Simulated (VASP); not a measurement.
# The band structure of CrB₂ by spin

CrB₂, hexagonal, space group P6/mmm (No. 191), with a = 2.970 Å and c = 3.070 Å. Computed with r²SCAN in VASP (12 × 12 × 10 k-points). The cell of 3 atoms carries a moment of 1.99 μB. Zero is the Fermi level, the same for both spins.

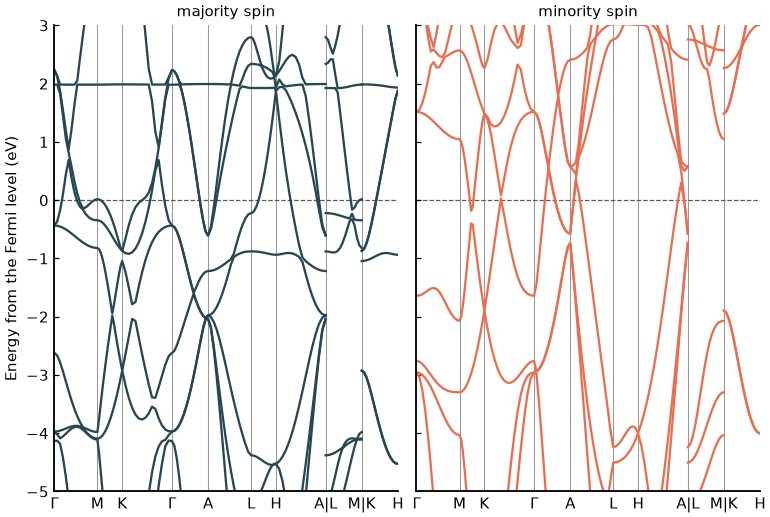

Three majority bands cross the Fermi level. Two minority bands cross the Fermi level. The bands are those of this one magnetic state; whether another order of the moments lies lower isn't tested here.

Measured cost: 80 s on 4 MPI ranks of AMD EPYC 9R45 (Zen 5), shared host (VASP, SCF and bands, r2SCAN, spin-polarised, CrB2, 3 atoms, k-mesh 12×12×10, cutoff 420 eV).
